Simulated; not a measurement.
# TiO2 (Pbcn): O_i (6-fold void), q = −1

One charge state (−1) of a self-interstitial in TiO2 (Pbcn), run in a cell of 96 host atoms with 1 O put in.

Main program and level: unnamed code; plane-wave PAW DFT, r2SCAN and PBEsol; relaxation and single points of a defect supercell at fixed charge in a uniform background.

**1. The starting structure**

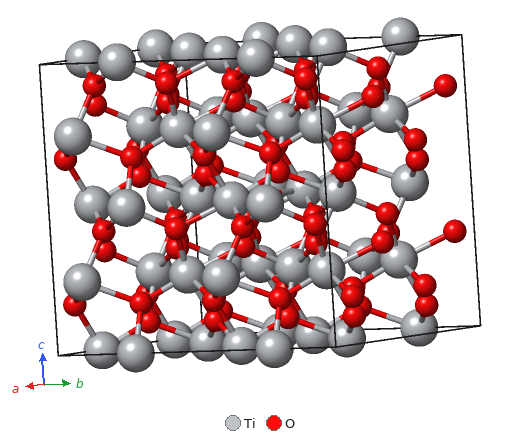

The starting structure, seen slightly off an axis (titanium light grey, oxygen red). Some periodic images of atoms are drawn too.

The cell holds 97 atoms: 32 Ti and 65 O. Its edges and angles: a = 9.092 Å, b = 11.028 Å, c = 9.789 Å, α = 90.0°, β = 90.0°, γ = 90.0°. It derives from TiO2 (space group Pbcn). Nearest the centre at fractional (0.000, 0.309, 0.375): O97 at 0.00 Å, O57 at 1.97 Å, O12 at 1.97 Å, O55 at 1.97 Å, O6 at 1.97 Å, O65 at 2.04 Å, O8 at 2.04 Å, Ti1 at 2.30 Å. The cell carries charge −1.

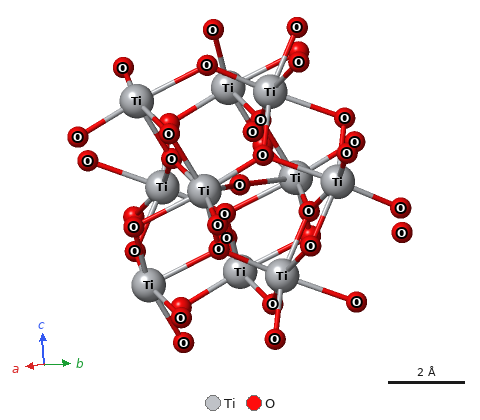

The atoms within 5 Å of the centre. Bonds to atoms that aren't drawn are left out.

The host's dielectric constants go in as inputs: (8.12, 6.56, 7.66) for the electrons alone, (96.87, 32.60, 88.34) with the ions, computed on the host (DFPT, PBEsol, on the r2SCAN cell), and a cell off the functional's own equilibrium shifts the ionic part.

The cell's shortest repeat is 9.1 Å.

The total moment is held at 1 μB.

**2. Geometry, r2SCAN**

Each atom starts 0.05 Å or so off its site in a random direction: a symmetric start keeps its symmetry, and would miss off-centre moves and Jahn–Teller distortions. Forces are taken at one point at (¼, ¼, ¼). The cell holds 1 electron more than the neutral one, with a uniform background that keeps it neutral on the whole. The electron count is odd, so at least one spin is unpaired; this run locks the moment at 1 μB.

qm1_M1.relax/input.yaml reads:

```yaml
crystal:
  lattice:
    - [9.09218302, 0.0, 0.0]
    - [0.0, 11.02768453, 0.0]
    - [0.0, 0.0, 9.78927108]
  atoms:
    - { symbol: Ti, position: [0.25, 0.33790859, 0.375] }
    - { symbol: Ti, position: [0.0, 0.41209141, 0.125] }
    - { symbol: Ti, position: [0.25, 0.16209141, 0.125] }
    - { symbol: Ti, position: [0.0, 0.08790859, 0.375] }
    - { symbol: O, position: [0.36443559, 0.30908112, 0.04041709] }
    - { symbol: O, position: [0.11443559, 0.44091888, 0.45958291] }
    - { symbol: O, position: [0.38556441, 0.44091888, 0.29041709] }
    - { symbol: O, position: [0.13556441, 0.30908112, 0.20958291] }
    - { symbol: O, position: [0.36443559, 0.19091888, 0.29041709] }
    - { symbol: O, position: [0.11443559, 0.05908112, 0.20958291] }
[... 1 atom line left out ...]
    - { symbol: O, position: [0.13556441, 0.19091888, 0.45958291] }
[... 1 atom line left out ...]
    - { symbol: Ti, position: [0.0, 0.41209141, 0.625] }
    - { symbol: Ti, position: [0.25, 0.16209141, 0.625] }
[... 1 atom line left out ...]
    - { symbol: O, position: [0.36443559, 0.30908112, 0.54041709] }
    - { symbol: O, position: [0.11443559, 0.44091888, 0.95958291] }
[... 1 atom line left out ...]
    - { symbol: O, position: [0.13556441, 0.30908112, 0.70958291] }
[... 1 atom line left out ...]
    - { symbol: O, position: [0.11443559, 0.05908112, 0.70958291] }
    - { symbol: O, position: [0.38556441, 0.05908112, 0.54041709] }
    - { symbol: O, position: [0.13556441, 0.19091888, 0.95958291] }
[... 3 atom lines left out ...]
    - { symbol: Ti, position: [0.0, 0.58790859, 0.375] }
[... 1 atom line left out ...]
    - { symbol: O, position: [0.11443559, 0.94091888, 0.45958291] }
[... 3 atom lines left out ...]
    - { symbol: O, position: [0.11443559, 0.55908112, 0.20958291] }
[... 1 atom line left out ...]
    - { symbol: O, position: [0.13556441, 0.69091888, 0.45958291] }
[... 9 atom lines left out ...]
    - { symbol: O, position: [0.11443559, 0.55908112, 0.70958291] }
[... 2 atom lines left out ...]
    - { symbol: Ti, position: [0.75, 0.33790859, 0.375] }
[... 1 atom line left out ...]
    - { symbol: Ti, position: [0.75, 0.16209141, 0.125] }
[... 1 atom line left out ...]
    - { symbol: O, position: [0.86443559, 0.30908112, 0.04041709] }
    - { symbol: O, position: [0.61443559, 0.44091888, 0.45958291] }
    - { symbol: O, position: [0.88556441, 0.44091888, 0.29041709] }
    - { symbol: O, position: [0.63556441, 0.30908112, 0.20958291] }
    - { symbol: O, position: [0.86443559, 0.19091888, 0.29041709] }
    - { symbol: O, position: [0.61443559, 0.05908112, 0.20958291] }
    - { symbol: O, position: [0.88556441, 0.05908112, 0.04041709] }
    - { symbol: O, position: [0.63556441, 0.19091888, 0.45958291] }
[... 2 atom lines left out ...]
    - { symbol: Ti, position: [0.75, 0.16209141, 0.625] }
[... 1 atom line left out ...]
    - { symbol: O, position: [0.86443559, 0.30908112, 0.54041709] }
[... 1 atom line left out ...]
    - { symbol: O, position: [0.88556441, 0.44091888, 0.79041709] }
    - { symbol: O, position: [0.63556441, 0.30908112, 0.70958291] }
    - { symbol: O, position: [0.86443559, 0.19091888, 0.79041709] }
[... 1 atom line left out ...]
    - { symbol: O, position: [0.88556441, 0.05908112, 0.54041709] }
[... 7 atom lines left out ...]
    - { symbol: O, position: [0.88556441, 0.94091888, 0.29041709] }
[... 1 atom line left out ...]
    - { symbol: O, position: [0.86443559, 0.69091888, 0.29041709] }
[... 1 atom line left out ...]
    - { symbol: O, position: [0.88556441, 0.55908112, 0.04041709] }
[... 11 atom lines left out ...]
    - { symbol: O, position: [0.88556441, 0.55908112, 0.54041709] }
[... 1 atom line left out ...]
    - { symbol: O, position: [0.0, 0.308589, 0.375] }
  host:
    repeats: [2, 2, 2]
    atoms:
      - { symbol: Ti, position: [0.5, 0.67581718, 0.75] }
      - { symbol: Ti, position: [0.0, 0.82418282, 0.25] }
      # ... 10 more atoms of the perfect host
total_charge: -1
basis:
  ecutwfc: 500
  xc_grid: 2
hamiltonian:
  xc: r2scan
  pseudopotentials: { kind: paw, paw: { folder: soft_1 } }
kpoints:
  mp_grid: { grid: [1, 1, 1], shift: [0.25, 0.25, 0.25] }
magnetization:
  spin_polarized: true
  initial_magnetization: 1
  spin_locking: { lock_magnetization: hard }
scf:
  occupations: { method: fixed }
  max_iter: 60
output:
  forces: true
  charged_corrections:
    epsilon: [8.12, 6.56, 7.66]
    static_epsilon: [96.87, 32.6, 88.34]
    defect_position: [0.0, 0.308589, 0.375]
relax:
  f_tol: 0.02
  max_steps: 80
  random_displacement: { amplitude: 0.05, seed: 3313 }
checkpoint:
  write: "../qm1_M1.relax.run"
  compress: false
  write_wavefunctions: true
  write_every: 100000
```

Started as:

```bash
dft run input.yaml --threads 32 --pin off --max-ram 56524MiB --backend cuda --events-out ev --progress --plain --runs-dir out --max-vram 78GiB
```

Numbers of over 12 decimals in the logs are rounded to 6 here.

The program printed:

```text
[... repeated set-up lines and file paths are left out, and long positions are rounded to six places ...]
Warning: This run holds its total moment fixed (magnetization.spin_locking.lock_magnetization: hard) and mixes its density by anderson or broyden (scf.mixing.algorithm, typed or taken by auto). [...]
Engine: dft, aarch64-unknown-linux-gnu
Pseudopotentials: kind: paw
Pseudopotential: Ti, paw, valence charge 12, recommended cutoff 500 eV (meta_gga), soft_1/Ti.paw
Pseudopotential: O, paw, valence charge 6, recommended cutoff 500 eV (meta_gga), soft_1/O.paw
Functional definition: r2SCAN
  parameter k0 = 0.174
  parameter k1 = 0.065
  parameter a1 = 4.9479
  exchange = r2scan_x(k0 = k0, k1 = k1, a1 = a1)
  correlation = r2scan_c
[...]
Crystal: 97 atoms, lattice volume = 981.528 Å³
Basis set: ecut = 500 eV, 24899 PW (Γ), exchange–correlation on 144×162×144 points (8 copies of the dense FFT grid, shifted against one another)
Bands: 485, of which v1, the nominal top of the filled ones, is band 388 counted from 1 (387 counted from 0)
Symmetry: 1 space group operations
k-points: 1
Non-local potential: Ti, projectors of the file, l = 0: 3, l = 1: 2, l = 2: 3, l = 3: 1
Non-local potential: O, projectors of the file, l = 0: 2, l = 1: 2, l = 2: 1
PAW form: soft (Blöchl's): semilocal exchange-correlation on the pseudo side does not see the compensation charge
PAW frozen core: Ti, regenerated for the run's functional (the file was generated under x = pbe(κ = 0.804, μ = 0.219515), c = pbe(β = 0.066725))
PAW frozen core: O, regenerated for the run's functional (the file was generated under x = pbe(κ = 0.804, μ = 0.219515), c = pbe(β = 0.066725))
PAW one-centre angular grid: Ti, 590 points (default); XC on 160 Gauss nodes
PAW one-centre angular grid: O, 302 points (default); XC on 160 Gauss nodes
Initial density: superposition of atomic densities (chi_scale 0.1, normalization cell, long waves kept (reshape's long-wave potential 0.28 eV rms))
Starting moments: Σ|m| = 1 μB on 97 of 97 sites
Initial wavefunctions: pseudopotential atomic-orbital guess
[...]
Functional: x = r2scan, c = r2scan; τ floored in thin density (d = 2e-4 eV/Å³)
SCF iter   1: F=—  HF=-117228.545411 eV  |F-HF|=—  |Δ(HF+E_count)|=         —  Δρ=5.19e-2 (↑5.11e-2 ↓5.19e-2)  dr2=1.89e2  dr2_τ=3.22e0  dr2_m=3.84e-2  M=1.000 μB ∫|m|=1.027 μB  β_m=1.20  ethr=3.10e-3  ⟨swp⟩=3.0  Hψ=2646  notcnv=0  defer=166
preconditioner: auto → Resta (q_TF=auto, 2.623 Å⁻¹)  ε∞=7.2  [insulator: Δε(μ)=0.015 eV  Ē_g=10.873 eV  n_scr=286 (ndim 8)  ℏωp=27.0 eV  f_vac=0.000  ε∞_Penn≈7.2]
spin=Collinear: Resta preconditioning applied to the charge; magnetization (m = ρ↑ − ρ↓) channel mixes plain (no charge-response kernel on spin).
SCF iter   2: F=—  HF=-117227.861431 eV  |F-HF|=—  |Δ(HF+E_count)|=   6.84e-1  Δρ=3.77e-2 (↑3.77e-2 ↓3.17e-2)  dr2=4.54e1  dr2_τ=1.51e0  dr2_m=3.83e-1  M=1.000 μB ∫|m|=1.155 μB  β_m=1.20  ethr=3.10e-3  ⟨swp⟩=3.5  Hψ=1984  notcnv=0  defer=176  κ⁻¹=1.0e0(r=1)
[...]
SCF iter  19: F=-117227.897364 eV  HF=-117227.897365 eV  |F-HF|=6.00e-7  |Δ(HF+E_count)|=   2.07e-6  Δρ=8.39e-6 (↑5.42e-6 ↓8.39e-6)  dr2=1.61e-6  dr2_τ=1.19e-8  dr2_m=6.34e-8  M=1.000 μB ∫|m|=2.590 μB  ethr=1.29e-9  ⟨swp⟩=2.0  Hψ=2498  notcnv=0
SCF 1 converged in 19 iterations: F = -117227.897364 eV  dr2 = 1.61e-6
  greatest PAW one-centre occupation: 1.000 electrons in one spin orbital (limit 2), on the Ti atom at site 50 (counted from 0), in its partial waves of l = 0
relax step   1: F+E_penalty+E_count = -117227.89736447 eV  Δ(F+E_penalty+E_count) = +0.000e0 eV  max|allowed force component| = 3.955e0 eV/Å  Δτ_max = 0.0000 Å  (19 SCF iters, dr2 threshold 1.00e-5 eV, accepted)
[... the SCF cycles and remarks between the steps are left out from here to the last step ...]
relax step   3: F+E_penalty+E_count = -117233.28554195 eV  Δ(F+E_penalty+E_count) = -1.372e0 eV  max|allowed force component| = 6.810e-1 eV/Å  Δτ_max = 0.1949 Å  (8 SCF iters, dr2 threshold 1.00e-4 eV, accepted)
relax step   5: F+E_penalty+E_count = -117233.79284758 eV  Δ(F+E_penalty+E_count) = -9.564e-2 eV  max|allowed force component| = 3.361e-1 eV/Å  Δτ_max = 0.1415 Å  (9 SCF iters, dr2 threshold 1.21e-5 eV, accepted)
relax step   7: F+E_penalty+E_count = -117233.88610261 eV  Δ(F+E_penalty+E_count) = -6.172e-2 eV  max|allowed force component| = 6.470e-1 eV/Å  Δτ_max = 0.2000 Å  (8 SCF iters, dr2 threshold 5.54e-5 eV, accepted)
relax step   9: F+E_penalty+E_count = -117233.90925786 eV  Δ(F+E_penalty+E_count) = +2.394e-3 eV  max|allowed force component| = 2.387e-1 eV/Å  Δτ_max = 0.2000 Å  (11 SCF iters, dr2 threshold 2.07e-6 eV, rejected (line search))
relax step  11: F+E_penalty+E_count = -117233.94231675 eV  Δ(F+E_penalty+E_count) = -7.709e-3 eV  max|allowed force component| = 8.985e-2 eV/Å  Δτ_max = 0.1000 Å  (12 SCF iters, accepted)
relax step  13: F+E_penalty+E_count = -117233.96062082 eV  Δ(F+E_penalty+E_count) = -8.767e-3 eV  max|allowed force component| = 4.703e-1 eV/Å  Δτ_max = 0.1904 Å  (8 SCF iters, dr2 threshold 2.35e-5 eV, accepted)
relax step  15: F+E_penalty+E_count = -117234.10608449 eV  Δ(F+E_penalty+E_count) = -2.740e-2 eV  max|allowed force component| = 3.531e-1 eV/Å  Δτ_max = 0.0404 Å  (6 SCF iters, dr2 threshold 4.63e-5 eV, accepted)
relax step  17: F+E_penalty+E_count = -117234.13736928 eV  Δ(F+E_penalty+E_count) = -3.128e-2 eV  max|allowed force component| = 1.906e-1 eV/Å  Δτ_max = 0.0730 Å  (12 SCF iters, accepted)
relax step  19: F+E_penalty+E_count = -117234.14194045 eV  Δ(F+E_penalty+E_count) = -1.518e-3 eV  max|allowed force component| = 3.312e-2 eV/Å  Δτ_max = 0.0161 Å  (10 SCF iters, accepted)
[...]
relax step  21: F+E_penalty+E_count = -117234.14233994 eV  Δ(F+E_penalty+E_count) = -1.077e-4 eV  max|allowed force component| = 1.593e-2 eV/Å  Δτ_max = 0.0050 Å  (8 SCF iters, accepted)
[...]
- { symbol: Ti, position: [0.002330, 0.584525, 0.880316] }
    - { symbol: O, position: [0.365580, 0.809396, 0.540924] }
    - { symbol: O, position: [0.113858, 0.941360, 0.960556] }
    - { symbol: O, position: [0.384933, 0.939887, 0.789753] }
    - { symbol: O, position: [0.135747, 0.810546, 0.709449] }
    - { symbol: O, position: [0.364895, 0.691585, 0.790747] }
    - { symbol: O, position: [0.116780, 0.558751, 0.710850] }
    - { symbol: O, position: [0.387691, 0.560033, 0.540874] }
    - { symbol: O, position: [0.135828, 0.690703, 0.960409] }
    - { symbol: Ti, position: [0.765734, 0.324927, 0.369578] }
    - { symbol: Ti, position: [0.502787, 0.413010, 0.125530] }
    - { symbol: Ti, position: [0.736985, 0.157992, 0.113105] }
    - { symbol: Ti, position: [0.500395, 0.087856, 0.378448] }
    - { symbol: O, position: [0.862360, 0.306087, 0.041383] }
    - { symbol: O, position: [0.619345, 0.441826, 0.459923] }
    - { symbol: O, position: [0.870964, 0.463102, 0.289033] }
    - { symbol: O, position: [0.638807, 0.309258, 0.207610] }
    - { symbol: O, position: [0.807334, 0.151439, 0.303711] }
    - { symbol: O, position: [0.599321, 0.057067, 0.202101] }
    - { symbol: O, position: [0.883431, 0.058724, 0.041312] }
    - { symbol: O, position: [0.625191, 0.195132, 0.470577] }
    - { symbol: Ti, position: [0.753213, 0.340890, 0.875120] }
    - { symbol: Ti, position: [0.509554, 0.413881, 0.619109] }
    - { symbol: Ti, position: [0.747916, 0.162458, 0.629278] }
    - { symbol: Ti, position: [0.491842, 0.084679, 0.872638] }
    - { symbol: O, position: [0.864457, 0.309035, 0.543718] }
    - { symbol: O, position: [0.617369, 0.442628, 0.960389] }
    - { symbol: O, position: [0.886674, 0.441515, 0.789761] }
    - { symbol: O, position: [0.637871, 0.310228, 0.712424] }
    - { symbol: O, position: [0.864443, 0.191387, 0.793569] }
    - { symbol: O, position: [0.614203, 0.057529, 0.710856] }
    - { symbol: O, position: [0.888233, 0.063256, 0.543172] }
    - { symbol: O, position: [0.630104, 0.190091, 0.955201] }
    - { symbol: Ti, position: [0.752355, 0.838189, 0.375430] }
    - { symbol: Ti, position: [0.498840, 0.910371, 0.127286] }
    - { symbol: Ti, position: [0.751278, 0.661442, 0.123802] }
    - { symbol: Ti, position: [0.505690, 0.586788, 0.376846] }
    - { symbol: O, position: [0.865749, 0.809590, 0.041212] }
    - { symbol: O, position: [0.615564, 0.942939, 0.459223] }
    - { symbol: O, position: [0.889585, 0.939605, 0.292222] }
    - { symbol: O, position: [0.635647, 0.809776, 0.210663] }
    - { symbol: O, position: [0.866494, 0.698587, 0.289726] }
    - { symbol: O, position: [0.613756, 0.562168, 0.207957] }
    - { symbol: O, position: [0.885795, 0.557032, 0.041463] }
    - { symbol: O, position: [0.638751, 0.692394, 0.460644] }
    - { symbol: Ti, position: [0.750754, 0.838666, 0.875845] }
    - { symbol: Ti, position: [0.501028, 0.911559, 0.624496] }
    - { symbol: Ti, position: [0.754047, 0.663415, 0.628117] }
    - { symbol: Ti, position: [0.499036, 0.587073, 0.874075] }
    - { symbol: O, position: [0.865833, 0.811322, 0.541819] }
    - { symbol: O, position: [0.613909, 0.939390, 0.960530] }
    - { symbol: O, position: [0.885940, 0.941641, 0.790818] }
    - { symbol: O, position: [0.636938, 0.809257, 0.710165] }
    - { symbol: O, position: [0.866119, 0.690298, 0.792754] }
    - { symbol: O, position: [0.616668, 0.560143, 0.710557] }
    - { symbol: O, position: [0.889123, 0.561574, 0.542693] }
    - { symbol: O, position: [0.636510, 0.690827, 0.960610] }
    - { symbol: O, position: [-0.041586, 0.269450, 0.293420] }
```

Wall time 30 s (1 × NVIDIA GB200 with 32 threads of Arm Neoverse V2, shared host); peak memory 2.9 GiB.

Relaxation path:

| step | energy less that of the first step (eV) | largest force component (eV/Å) |
| --- | --- | --- |
| 1 | 0.0000 | 3.9551 |
| 2 | -4.0160 | 2.3253 |
| 3 | -5.3882 | 0.6810 |
| 4 | -5.7998 | 0.3749 |
| 5 | -5.8955 | 0.3361 |
| 6 | -5.9270 | 0.2813 |
| 7 | -5.9887 | 0.6470 |
| 8 | -6.0143 | 0.1715 |
| 9 | -6.0119 | 0.2387 |
| 10 | -6.0372 | 0.0627 |
| 11 | -6.0450 | 0.0898 |
| 12 | -6.0545 | 0.1532 |
| 13 | -6.0633 | 0.4703 |
| 14 | -6.1813 | 0.3181 |
| 15 | -6.2087 | 0.3531 |
| 16 | -6.1612 | 0.7211 |
| 17 | -6.2400 | 0.1906 |
| 18 | -6.2431 | 0.0547 |
| 19 | -6.2446 | 0.0331 |
| 20 | -6.2449 | 0.0224 |
| 21 | -6.2450 | 0.0159 |

Relaxation steps 9, 16 were tried and not accepted.

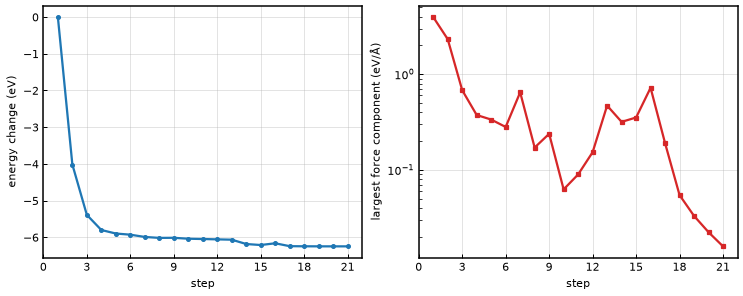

Energy and largest force along the relaxation.

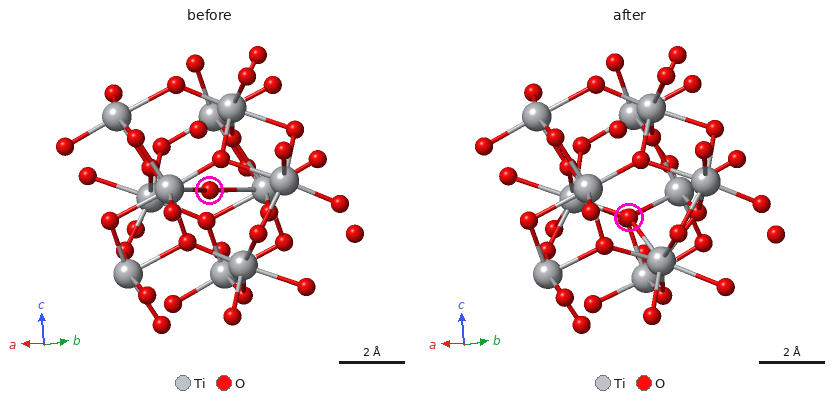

Before and after: the atoms that start within 5 Å of the centre. O97, which moves most, is ringed if it is among them. Bonds to atoms that aren't drawn are left out.

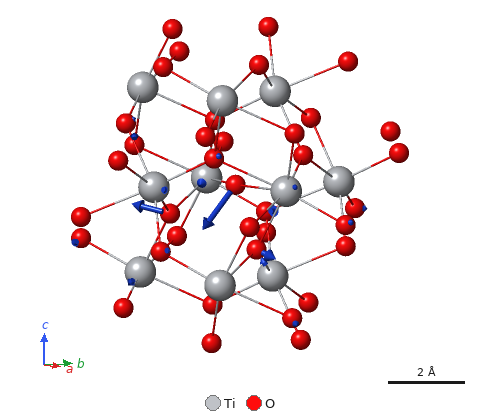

Displacements in the relaxation from the typed sites near the centre, exaggerated, the mean shift taken out; the longest in the cell stands for 0.98 Å. Bonds to atoms that aren't drawn are left out.

The atoms that moved most (Å, from the sites as typed, ahead of the random displacement, the mean shift of all atoms taken out):

| atom | dx | dy | dz | length |
| --- | --- | --- | --- | --- |
| O97 | -0.376 | -0.432 | -0.796 | 0.980 |
| O57 | -0.517 | -0.435 | 0.133 | 0.689 |
| O8 | 0.302 | 0.142 | -0.114 | 0.353 |
| O55 | -0.131 | 0.245 | -0.011 | 0.278 |
| Ti49 | 0.145 | -0.143 | -0.051 | 0.210 |
| Ti2 | -0.038 | -0.091 | 0.153 | 0.182 |
| Ti51 | -0.116 | -0.045 | -0.114 | 0.169 |
| O58 | -0.135 | -0.022 | -0.071 | 0.154 |

The largest force component ends at 0.0159 eV/Å, within the tolerance of 0.02 eV/Å. The energy fell by 6.24 eV, counted from the randomly displaced start.

Neighbours of O97 at the end:

| atom | distance (Å) |
| --- | --- |
| O57 | 1.895 |
| Ti49 | 2.000 |
| Ti4 | 2.068 |
| Ti2 | 2.134 |
| O8 | 2.205 |
| O55 | 2.279 |
| O12 | 2.510 |
| O65 | 2.631 |
| O53 | 2.648 |

(Part 1 of 2 ends here.)

[Logs are printed without paths, hosts, clocks, repeated set-up lines and the standing remarks that a program may print on its own settings, such as how far it seeks lower states.]

[Hosts, paths, dates, database ids (printed as entryN), source tags and the programs' standing remarks are cut or masked in the printed files.]

[A defect's name tells the site on which it was built; relaxed atoms can leave that site.]

[For some hosts the program warned that the k-mesh of the response run may be too coarse for force constants and the static dielectric constant; such warnings are not shown here.]
